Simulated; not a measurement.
**V_O in ZnO (P6_3mc), charge 0**

Aim: the structure, spin and electronic states of V_O in ZnO (P6_3mc) with charge 0. The model is a cell of 72 host atoms with 1 O taken out.

Main program and level: unnamed code; plane-wave PAW DFT, r2SCAN; relaxation and single points of a defect supercell.

## Step 1: The starting structure

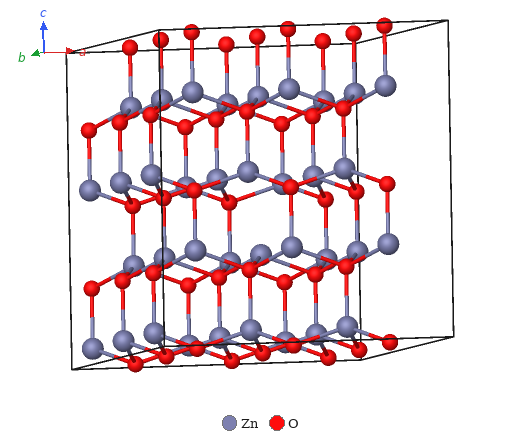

Start, viewed slightly off an axis; zinc blue, oxygen red. Some periodic images of atoms are drawn too.

The cell holds 71 atoms: 36 Zn and 35 O. Cell: a = 9.559 Å, b = 9.559 Å, c = 10.268 Å, α = 90.0°, β = 90.0°, γ = 120.0°. It derives from ZnO (space group P6_3mc). Nearest the centre at fractional (0.556, 0.444, 0.440): Zn30 at 1.94 Å, Zn61 at 1.94 Å, Zn37 at 1.94 Å, Zn33 at 1.95 Å, O28 at 3.16 Å, O59 at 3.16 Å, O35 at 3.16 Å, O32 at 3.16 Å.

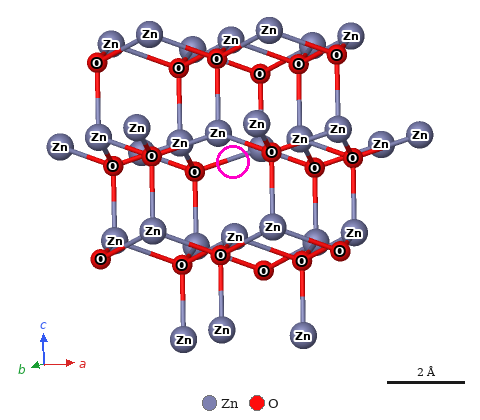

The atoms within 5 Å of the centre. A ring marks the centre wherever it is empty.

Known beforehand: the electronic dielectric constant, (5.30, 5.30, 5.34), and the static one, (10.07, 10.07, 10.93), from a response run on this crystal (DFPT, PBEsol) at that run's own cell.

The relaxed host is scaled by −1.5 % along all axes; the dielectric constants are those of the unstrained host.

The cell's shortest repeat is 9.6 Å.

## Step 2: Relaxing the atoms, r2SCAN

Random displacements of about 0.05 Å break the site symmetry at the start, so that the relaxation can reach a distorted minimum if there is one. Forces are taken at one point at (¼, ¼, ¼).

The input, q0.relax/input.yaml:

```yaml
crystal:
  lattice:
    - [9.55911618, 0.0, 0.0]
    - [-4.77955809, 8.27843745, 0.0]
    - [0.0, 0.0, 10.26805075]
  atoms:
    - { symbol: Zn, position: [0.22222222, 0.11111111, 0.25020876] }
    - { symbol: Zn, position: [0.11111111, 0.22222222, 0.00020876] }
    - { symbol: O, position: [0.22222222, 0.11111111, 0.43994624] }
    - { symbol: O, position: [0.11111111, 0.22222222, 0.18994624] }
    - { symbol: Zn, position: [0.22222222, 0.11111111, 0.75020876] }
    - { symbol: Zn, position: [0.11111111, 0.22222222, 0.50020876] }
    - { symbol: O, position: [0.22222222, 0.11111111, 0.93994624] }
    - { symbol: O, position: [0.11111111, 0.22222222, 0.68994624] }
    - { symbol: Zn, position: [0.22222222, 0.44444444, 0.25020876] }
    - { symbol: Zn, position: [0.11111111, 0.55555556, 0.00020876] }
    - { symbol: O, position: [0.22222222, 0.44444444, 0.43994624] }
    - { symbol: O, position: [0.11111111, 0.55555556, 0.18994624] }
    - { symbol: Zn, position: [0.22222222, 0.44444444, 0.75020876] }
    - { symbol: Zn, position: [0.11111111, 0.55555556, 0.50020876] }
    - { symbol: O, position: [0.22222222, 0.44444444, 0.93994624] }
    - { symbol: O, position: [0.11111111, 0.55555556, 0.68994624] }
    - { symbol: Zn, position: [0.22222222, 0.77777778, 0.25020876] }
    - { symbol: Zn, position: [0.11111111, 0.88888889, 0.00020876] }
    - { symbol: O, position: [0.22222222, 0.77777778, 0.43994624] }
    - { symbol: O, position: [0.11111111, 0.88888889, 0.18994624] }
    - { symbol: Zn, position: [0.22222222, 0.77777778, 0.75020876] }
    - { symbol: Zn, position: [0.11111111, 0.88888889, 0.50020876] }
    - { symbol: O, position: [0.22222222, 0.77777778, 0.93994624] }
    - { symbol: O, position: [0.11111111, 0.88888889, 0.68994624] }
    - { symbol: Zn, position: [0.55555556, 0.11111111, 0.25020876] }
    - { symbol: Zn, position: [0.44444444, 0.22222222, 0.00020876] }
    - { symbol: O, position: [0.55555556, 0.11111111, 0.43994624] }
    - { symbol: O, position: [0.44444444, 0.22222222, 0.18994624] }
    - { symbol: Zn, position: [0.55555556, 0.11111111, 0.75020876] }
    - { symbol: Zn, position: [0.44444444, 0.22222222, 0.50020876] }
    - { symbol: O, position: [0.55555556, 0.11111111, 0.93994624] }
    - { symbol: O, position: [0.44444444, 0.22222222, 0.68994624] }
    - { symbol: Zn, position: [0.55555556, 0.44444444, 0.25020876] }
    - { symbol: Zn, position: [0.44444444, 0.55555556, 0.00020876] }
    - { symbol: O, position: [0.44444444, 0.55555556, 0.18994624] }
    - { symbol: Zn, position: [0.55555556, 0.44444444, 0.75020876] }
    - { symbol: Zn, position: [0.44444444, 0.55555556, 0.50020876] }
    - { symbol: O, position: [0.55555556, 0.44444444, 0.93994624] }
    - { symbol: O, position: [0.44444444, 0.55555556, 0.68994624] }
    - { symbol: Zn, position: [0.55555556, 0.77777778, 0.25020876] }
    - { symbol: Zn, position: [0.44444444, 0.88888889, 0.00020876] }
    - { symbol: O, position: [0.55555556, 0.77777778, 0.43994624] }
    - { symbol: O, position: [0.44444444, 0.88888889, 0.18994624] }
    - { symbol: Zn, position: [0.55555556, 0.77777778, 0.75020876] }
    - { symbol: Zn, position: [0.44444444, 0.88888889, 0.50020876] }
    - { symbol: O, position: [0.55555556, 0.77777778, 0.93994624] }
    - { symbol: O, position: [0.44444444, 0.88888889, 0.68994624] }
    - { symbol: Zn, position: [0.88888889, 0.11111111, 0.25020876] }
    - { symbol: Zn, position: [0.77777778, 0.22222222, 0.00020876] }
    - { symbol: O, position: [0.88888889, 0.11111111, 0.43994624] }
    - { symbol: O, position: [0.77777778, 0.22222222, 0.18994624] }
    - { symbol: Zn, position: [0.88888889, 0.11111111, 0.75020876] }
    - { symbol: Zn, position: [0.77777778, 0.22222222, 0.50020876] }
    - { symbol: O, position: [0.88888889, 0.11111111, 0.93994624] }
    - { symbol: O, position: [0.77777778, 0.22222222, 0.68994624] }
    - { symbol: Zn, position: [0.88888889, 0.44444444, 0.25020876] }
    - { symbol: Zn, position: [0.77777778, 0.55555556, 0.00020876] }
    - { symbol: O, position: [0.88888889, 0.44444444, 0.43994624] }
    - { symbol: O, position: [0.77777778, 0.55555556, 0.18994624] }
    - { symbol: Zn, position: [0.88888889, 0.44444444, 0.75020876] }
    - { symbol: Zn, position: [0.77777778, 0.55555556, 0.50020876] }
    - { symbol: O, position: [0.88888889, 0.44444444, 0.93994624] }
    - { symbol: O, position: [0.77777778, 0.55555556, 0.68994624] }
    - { symbol: Zn, position: [0.88888889, 0.77777778, 0.25020876] }
    - { symbol: Zn, position: [0.77777778, 0.88888889, 0.00020876] }
    - { symbol: O, position: [0.88888889, 0.77777778, 0.43994624] }
    - { symbol: O, position: [0.77777778, 0.88888889, 0.18994624] }
    - { symbol: Zn, position: [0.88888889, 0.77777778, 0.75020876] }
    - { symbol: Zn, position: [0.77777778, 0.88888889, 0.50020876] }
    - { symbol: O, position: [0.88888889, 0.77777778, 0.93994624] }
    - { symbol: O, position: [0.77777778, 0.88888889, 0.68994624] }
  host:
    repeats: [3, 3, 2]
    atoms:
      - { symbol: Zn, position: [0.66666667, 0.33333333, 0.50041752] }
      - { symbol: Zn, position: [0.33333333, 0.66666667, 0.00041752] }
      - { symbol: O, position: [0.66666667, 0.33333333, 0.87989248] }
      - { symbol: O, position: [0.33333333, 0.66666667, 0.37989248] }
basis:
  ecutwfc: 500
  xc_grid: 2
hamiltonian:
  xc: r2scan
  pseudopotentials: { kind: paw, paw: { folder: soft_1 } }
kpoints:
  mp_grid: { grid: [1, 1, 1], shift: [0.25, 0.25, 0.25] }
scf:
  occupations: { method: fixed }
  max_iter: 60
output:
  forces: true
  charged_corrections:
    epsilon: [5.3, 5.3, 5.34]
    static_epsilon: [10.07, 10.07, 10.93]
    defect_position: [0.555556, 0.444444, 0.439946]
relax:
  f_tol: 0.02
  max_steps: 80
  random_displacement: { amplitude: 0.05, seed: 4399 }
checkpoint:
  write: "../q0.relax.run"
  compress: false
  write_wavefunctions: true
  write_every: 100000
```

Run with:

```console
> dft run input.yaml --threads 4 --pin off --max-ram 15073MiB --backend cpu --events-out ev --progress --plain --runs-dir out
```

Numbers of over 12 decimals in the logs are rounded to 6 here.

Log:

```text
[... repeated set-up lines and file paths are left out, and long positions are rounded to six places ...]
Engine: dft, aarch64-unknown-linux-gnu
Pseudopotentials: kind: paw
Pseudopotential: Zn, paw, valence charge 12, recommended cutoff 500 eV (meta_gga), soft_1/Zn.paw
Pseudopotential: O, paw, valence charge 6, recommended cutoff 500 eV (meta_gga), soft_1/O.paw
Functional definition: r2SCAN
  parameter k0 = 0.174
  parameter k1 = 0.065
  parameter a1 = 4.9479
  exchange = r2scan_x(k0 = k0, k1 = k1, a1 = a1)
  correlation = r2scan_c
Crystal: 71 atoms, lattice volume = 812.558 Å³
Basis set: ecut = 500 eV, 20719 PW (Γ), exchange–correlation on 144×144×150 points (8 copies of the dense FFT grid, shifted against one another)
Bands: 392, of which v1, the nominal top of the filled ones, is band 321 counted from 1 (320 counted from 0)
Symmetry: 1 space group operations
k-points: 1
Non-local potential: Zn, projectors of the file, l = 0: 2, l = 1: 2, l = 2: 3, l = 3: 1
Non-local potential: O, projectors of the file, l = 0: 2, l = 1: 2, l = 2: 1
PAW form: soft (Blöchl's): semilocal exchange-correlation on the pseudo side does not see the compensation charge
PAW frozen core: Zn, regenerated for the run's functional (the file was generated under x = pbe(κ = 0.804, μ = 0.219515), c = pbe(β = 0.066725))
PAW frozen core: O, regenerated for the run's functional (the file was generated under x = pbe(κ = 0.804, μ = 0.219515), c = pbe(β = 0.066725))
PAW one-centre angular grid: Zn, 590 points (default); XC on 160 Gauss nodes
PAW one-centre angular grid: O, 302 points (default); XC on 160 Gauss nodes
Initial density: superposition of atomic densities (chi_scale 0.1, normalization cell, long waves kept (reshape's long-wave potential 0.40 eV rms))
Initial wavefunctions: pseudopotential atomic-orbital guess
Functional: x = r2scan, c = r2scan; τ floored in thin density (d = 2e-4 eV/Å³)
SCF iter   1: F=—  HF=-139662.610737 eV  |F-HF|=—  |Δ(HF+E_count)|=         —  Δρ=1.25e-1  dr2=6.82e1  dr2_τ=1.72e0  ethr=3.10e-3  ⟨swp⟩=5.0  Hψ=1434  notcnv=0  defer=68
preconditioner: auto → Resta (q_TF=auto, 2.623 Å⁻¹)  ε∞=5.8  [insulator: Δε(μ)=2.546 eV  Ē_g=15.028 eV  n_scr=236 (ndim 8)  ℏωp=33.0 eV  f_vac=0.000  ε∞_Penn≈5.8]
SCF iter   2: F=—  HF=-139646.258038 eV  |F-HF|=—  |Δ(HF+E_count)|=    1.64e1  Δρ=3.04e-2  dr2=7.23e0  dr2_τ=3.01e-1  ethr=3.10e-3  ⟨swp⟩=3.0  Hψ=723  notcnv=0  defer=68
SCF iter   3: F=—  HF=-139645.513892 eV  |F-HF|=—  |Δ(HF+E_count)|=   7.44e-1  Δρ=2.18e-2  dr2=3.41e0  dr2_τ=6.65e-2  ethr=1.13e-3  ⟨swp⟩=2.0  Hψ=717  notcnv=0  defer=68
SCF iter   4: F=—  HF=-139645.435202 eV  |F-HF|=—  |Δ(HF+E_count)|=   7.87e-2  Δρ=8.55e-3  dr2=3.26e-1  dr2_τ=1.03e-2  ethr=5.32e-4  ⟨swp⟩=3.0  Hψ=619  notcnv=0  defer=68
SCF iter   5: F=—  HF=-139645.614176 eV  |F-HF|=—  |Δ(HF+E_count)|=   1.79e-1  Δρ=3.63e-3  dr2=9.14e-2  dr2_τ=4.86e-3  ethr=5.07e-5  ⟨swp⟩=3.0  Hψ=718  notcnv=0  defer=69
SCF iter   6: F=—  HF=-139645.588765 eV  |F-HF|=—  |Δ(HF+E_count)|=   2.54e-2  Δρ=1.47e-3  dr2=9.21e-3  dr2_τ=1.10e-4  ethr=1.42e-5  ⟨swp⟩=2.0  Hψ=645  notcnv=0  defer=69
SCF iter   7: F=—  HF=-139645.592832 eV  |F-HF|=—  |Δ(HF+E_count)|=   4.07e-3  Δρ=5.55e-4  dr2=1.63e-3  dr2_τ=8.15e-5  ethr=1.43e-6  ⟨swp⟩=2.0  Hψ=646  notcnv=0  defer=69
SCF iter   8: F=—  HF=-139645.592521 eV  |F-HF|=—  |Δ(HF+E_count)|=   3.11e-4  Δρ=2.68e-4  dr2=3.46e-4  dr2_τ=7.29e-6  ethr=2.54e-7  ⟨swp⟩=2.0  Hψ=641  notcnv=0  defer=69
SCF iter   9: F=—  HF=-139645.592403 eV  |F-HF|=—  |Δ(HF+E_count)|=   1.17e-4  Δρ=5.38e-5  dr2=1.94e-5  dr2_τ=9.76e-7  ethr=5.39e-8  ⟨swp⟩=2.0  Hψ=613  notcnv=0  defer=69
SCF iter  10: F=-139645.592405 eV  HF=-139645.592411 eV  |F-HF|=5.76e-6  |Δ(HF+E_count)|=   7.22e-6  Δρ=3.64e-5  dr2=7.87e-6  dr2_τ=9.34e-7  ethr=1.56e-9  ⟨swp⟩=4.0  Hψ=1324  notcnv=0
SCF 1 converged in 10 iterations: F = -139645.592405 eV  dr2 = 7.87e-6
  greatest PAW one-centre occupation: 0.987 electrons in one spin orbital (limit 2), on the Zn atom at site 63 (counted from 0), in its partial waves of l = 2
relax step   1: F+E_penalty+E_count = -139645.59240481 eV  Δ(F+E_penalty+E_count) = +0.000e0 eV  max|allowed force component| = 1.224e0 eV/Å  Δτ_max = 0.0000 Å  (10 SCF iters, dr2 threshold 1.00e-5 eV, accepted)
[... the SCF cycles and remarks between the steps are left out from here to the last step ...]
relax step   2: F+E_penalty+E_count = -139646.81506208 eV  Δ(F+E_penalty+E_count) = -1.223e0 eV  max|allowed force component| = 7.416e-1 eV/Å  Δτ_max = 0.1459 Å  (6 SCF iters, dr2 threshold 9.36e-5 eV, accepted)
relax step   3: F+E_penalty+E_count = -139647.46924086 eV  Δ(F+E_penalty+E_count) = -6.542e-1 eV  max|allowed force component| = 4.359e-1 eV/Å  Δτ_max = 0.1949 Å  (7 SCF iters, dr2 threshold 3.44e-5 eV, accepted)
relax step   4: F+E_penalty+E_count = -139647.52167005 eV  Δ(F+E_penalty+E_count) = -5.243e-2 eV  max|allowed force component| = 4.347e-2 eV/Å  Δτ_max = 0.0447 Å  (6 SCF iters, dr2 threshold 6.56e-5 eV, accepted)
relax step   5: F+E_penalty+E_count = -139647.52167494 eV  Δ(F+E_penalty+E_count) = -4.881e-6 eV  max|allowed force component| = 4.275e-2 eV/Å  Δτ_max = 0.0000 Å  (5 SCF iters, accepted)
SCF iter   1: F=—  HF=-139647.520308 eV  |F-HF|=—  |Δ(HF+E_count)|=         —  Δρ=5.92e-4  dr2=1.26e-3  dr2_τ=1.15e-2  ethr=4.06e-6  ⟨swp⟩=5.0  Hψ=892  notcnv=0  defer=69
SCF iter   2: F=—  HF=-139647.521803 eV  |F-HF|=—  |Δ(HF+E_count)|=   1.50e-3  Δρ=3.11e-4  dr2=2.89e-4  dr2_τ=1.20e-5  ethr=1.96e-7  ⟨swp⟩=2.0  Hψ=751  notcnv=0  defer=69
SCF iter   3: F=—  HF=-139647.521837 eV  |F-HF|=—  |Δ(HF+E_count)|=   3.35e-5  Δρ=8.19e-5  dr2=2.84e-5  dr2_τ=2.64e-6  ethr=4.51e-8  ⟨swp⟩=2.0  Hψ=613  notcnv=0  defer=66
SCF iter   4: F=—  HF=-139647.522134 eV  |F-HF|=—  |Δ(HF+E_count)|=   2.98e-4  Δρ=3.41e-5  dr2=4.95e-6  dr2_τ=3.45e-7  ethr=4.42e-9  ⟨swp⟩=2.0  Hψ=613  notcnv=0  defer=65
SCF iter   5: F=—  HF=-139647.522134 eV  |F-HF|=—  |Δ(HF+E_count)|=   1.69e-7  Δρ=1.10e-5  dr2=8.47e-7  dr2_τ=4.09e-8  ethr=7.71e-10  ⟨swp⟩=2.0  Hψ=613  notcnv=0  defer=65
SCF iter   6: F=—  HF=-139647.522134 eV  |F-HF|=—  |Δ(HF+E_count)|=   3.39e-7  Δρ=5.90e-6  dr2=2.51e-7  dr2_τ=2.54e-8  ethr=1.32e-10  ⟨swp⟩=2.0  Hψ=648  notcnv=0  defer=65
SCF iter   7: F=-139647.522134 eV  HF=-139647.522134 eV  |F-HF|=2.04e-10  |Δ(HF+E_count)|=   3.76e-8  Δρ=1.53e-6  dr2=1.29e-8  dr2_τ=4.93e-10  ethr=1.56e-11  ⟨swp⟩=4.0  Hψ=1324  notcnv=0
SCF 6 converged in 7 iterations: F = -139647.522134 eV  dr2 = 1.29e-8
relax step   6: F+E_penalty+E_count = -139647.52213438 eV  Δ(F+E_penalty+E_count) = -4.594e-4 eV  max|allowed force component| = 1.400e-2 eV/Å  Δτ_max = 0.0062 Å  (7 SCF iters, accepted)
NSCF: frozen V_eff on 1 k-points
the band table was solved once a step of the walk had ended and its energy, with any forces and stress, was formed, with the checks that follow a solve (1518 applications of the Hamiltonian). They found nothing against the state; [...]
iter 1 solved again at ethr=1.99e-12 eV; its pass at ethr=3.10e-3 eV (dr2=1.28e-8 eV) is discarded
SCF iter   1: F=—  HF=-139647.522134 eV  |F-HF|=—  |Δ(HF+E_count)|=         —  Δρ=1.53e-6  dr2=1.28e-8  dr2_τ=4.92e-10  ethr=1.99e-12  ⟨swp⟩=2.0  Hψ=1409  notcnv=0
SCF iter   2: F=-139647.522134 eV  HF=-139647.522134 eV  |F-HF|=2.91e-10  |Δ(HF+E_count)|=   2.12e-9  Δρ=8.13e-7  dr2=5.09e-9  dr2_τ=1.35e-10  ethr=1.99e-12  ⟨swp⟩=3.0  Hψ=1002  notcnv=0
SCF 7 converged in 2 iterations: F = -139647.522134 eV  dr2 = 5.09e-9
NSCF: frozen V_eff on 1 k-points
the band table was solved once a step of the walk had ended and its energy, with any forces and stress, was formed, with the checks that follow a solve (1110 applications of the Hamiltonian). They found nothing against the state; [...]
SCF converged after 2 iterations
Free energy (F): -139647.522134 eV
Harris-Foulkes:  -139647.522134 eV  (|F-HF|=2.91e-10)
Internal energy: -139647.522134 eV  (E = F + TS)
E sigma→0 (E₀):  -139647.522134 eV
Fermi energy:    7.428911 eV
--- Per-component energies (eV) ---
  E_band       = 1140.173517
  E_kinetic    = 11209.554008
  E_local      = -78520.770420  (includes V_loc(G=0)·N_el)
  E_nonlocal   = 31755.309652
  E_hartree    = 29598.584669
  E_xc         = -4987.234464
  E_vxc        = -5401.883637  (∫ρ·V_xc dr)
  E_paw        = -74839.186034  (= ΣΔE_a)
  E_vpaw       = -17416.213754  (= ΣTr[D̂ρ^β])
  E_aug_tail   = 0.011639  (compensation charges beyond the density's cutoff)
  E_vtau       = 316.997106  (kinetic-family band-sum trace: ∫τ·v_τ [+ j·A + Jᵃ·Aᵃ] dr)
  E_ewald      = -53856.099039
  E_core_change = -7.692147  (= ΣΔE_core)
  E_smearing   = -0.000000  (= −TS)
  E_closure    = -0.000000  (closes the sum)
  Σ components = -139647.522134   (vs F -139647.522134, Δ=0.00e0)
--- Forces (eV/Å), atoms counted from 1 ---
  atom   1  Zn    -0.00304056    -0.00338581    -0.00186449
  atom   2  Zn    -0.00028161    -0.00089389    -0.00250897
  [... 25 atoms left out ...]
  atom  28  O     -0.00128796     0.00840622     0.01407855
  [... 1 atom left out ...]
  atom  30  Zn    -0.00160944    -0.00502413     0.00298830
  [... 1 atom left out ...]
  atom  32  O     -0.00027639     0.00644657    -0.01083015
  atom  33  Zn     0.00413200    -0.00108393    -0.00588955
  [... 1 atom left out ...]
  atom  35  O      0.00723388    -0.00473193     0.01362821
  [... 1 atom left out ...]
  atom  37  Zn    -0.00830906    -0.00018066     0.00238495
  [... 1 atom left out ...]
  atom  39  O      0.00618595    -0.00406974    -0.01137971
  [... 19 atoms left out ...]
  atom  59  O     -0.00513753    -0.00308716     0.00880924
  [... 1 atom left out ...]
  atom  61  Zn     0.00564072     0.00441357    -0.00086789
  [... 1 atom left out ...]
  atom  63  O     -0.00592694    -0.00414933    -0.01054270
  [... 8 atoms left out ...]
  max |Σ_I F_I| component: 5.03e-3 eV/Å
--- Band table (eV) ---
  k-point 0: bands = ["-11.7788", "-11.6480", "-11.6358", "-11.5854", [... 384 left out ...] "18.3517", "18.4201", "18.5197", "18.5886"]
--- Relaxed structure (6 steps of the walk, 6 accepted, 0 SCFs on fresh bases) ---
  F+E_penalty+E_count = -139647.52213438 eV   max|allowed force component| = 1.400e-2 eV/Å
  atoms:
    - { symbol: Zn, position: [0.221972, 0.110492, 0.251632] }
    - { symbol: Zn, position: [0.111094, 0.222395, -0.001290] }
    [... 25 atoms left out ...]
    - { symbol: O, position: [0.447516, 0.229288, 0.196205] }
    [... 1 atom left out ...]
    - { symbol: Zn, position: [0.458059, 0.250536, 0.491182] }
    [... 1 atom left out ...]
    - { symbol: O, position: [0.445436, 0.225481, 0.682010] }
    - { symbol: Zn, position: [0.554384, 0.443690, 0.280282] }
    [... 1 atom left out ...]
    - { symbol: O, position: [0.447452, 0.551151, 0.195826] }
    [... 1 atom left out ...]
    - { symbol: Zn, position: [0.457847, 0.540614, 0.491173] }
    [... 1 atom left out ...]
    - { symbol: O, position: [0.445355, 0.552975, 0.682110] }
    [... 19 atoms left out ...]
    - { symbol: O, position: [0.768911, 0.550555, 0.196446] }
    [... 1 atom left out ...]
    - { symbol: Zn, position: [0.747553, 0.540011, 0.491293] }
    [... 1 atom left out ...]
    - { symbol: O, position: [0.772933, 0.552822, 0.682122] }
    [... 8 atoms left out ...]
```

The job ended after 3.7 min (4 threads of Arm Neoverse V2, shared host; peak memory 2.7 GiB; 14 min of CPU time).

Step by step:

```csv
step,energy less that of the first step (eV),largest force component (eV/Å)
1,0.0000,1.2238
2,-1.2227,0.7416
3,-1.8768,0.4359
4,-1.9293,0.0435
5,-1.9293,0.0428
6,-1.9297,0.0140
```

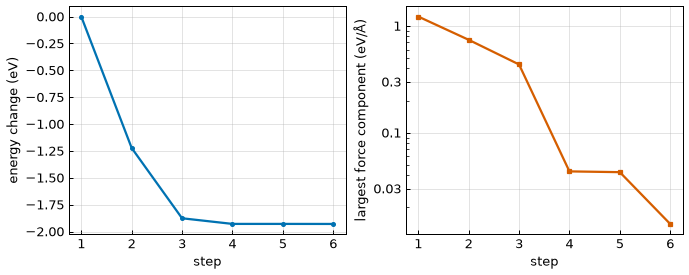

Energy and largest force along the relaxation.

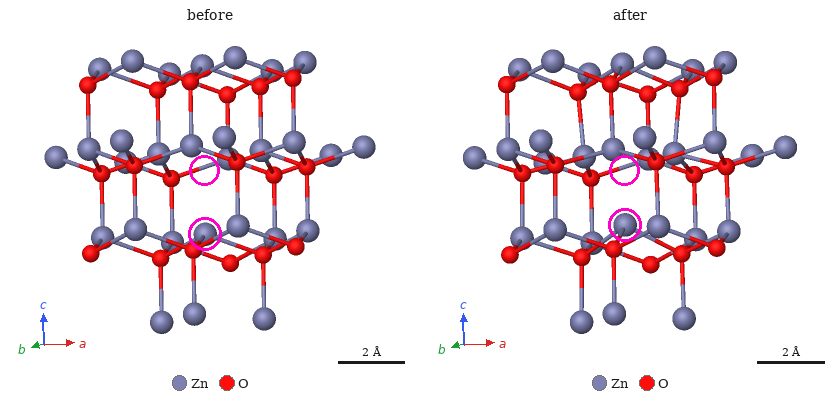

Before and after: the atoms that start within 5 Å of the centre. Zn33, which moves most, is ringed if it is among them. A ring with no atom in it marks the empty centre.

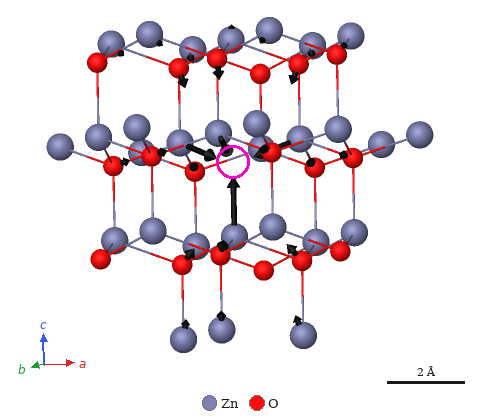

Displacements in the relaxation from the typed sites near the centre, exaggerated, the mean shift taken out; the longest in the cell stands for 0.31 Å. A ring marks the centre wherever it is empty.

The atoms that moved most (Å, from the sites as typed, ahead of the random displacement, the mean shift of all atoms taken out):

```csv
atom,dx,dy,dz,length
Zn33,-0.001,0.000,0.309,0.309
Zn61,-0.208,-0.123,-0.091,0.258
Zn30,0.001,0.240,-0.092,0.257
Zn37,0.206,-0.118,-0.092,0.255
O59,-0.054,-0.035,0.067,0.093
O28,0.002,0.064,0.065,0.091
O35,0.056,-0.030,0.061,0.088
O32,0.000,0.033,-0.081,0.087
```

The largest force component ends at 0.0140 eV/Å, within the tolerance of 0.02 eV/Å. The energy fell by 1.93 eV, counted from the randomly displaced start.

Neighbours of the ideal centre at the end:

```csv
atom,distance (Å)
Zn33,1.639
Zn61,1.675
Zn37,1.689
Zn30,1.689
O59,3.061
O63,3.070
O28,3.072
O35,3.073
O39,3.076
O32,3.076
O66,3.125
O58,3.128
```

(Part 1 of 2 ends here.)

[Logs are printed without paths, hosts, clocks, repeated set-up lines and the standing remarks that a program may print on its own settings, such as how far it seeks lower states.]

[Hosts, paths, dates, database ids (printed as entryN), source tags and the programs' standing remarks are cut or masked in the printed files.]

[A defect's name tells the site on which it was built; relaxed atoms can leave that site.]

[For some hosts the program warned that the k-mesh of the response run may be too coarse for force constants and the static dielectric constant; such warnings are not shown here.]
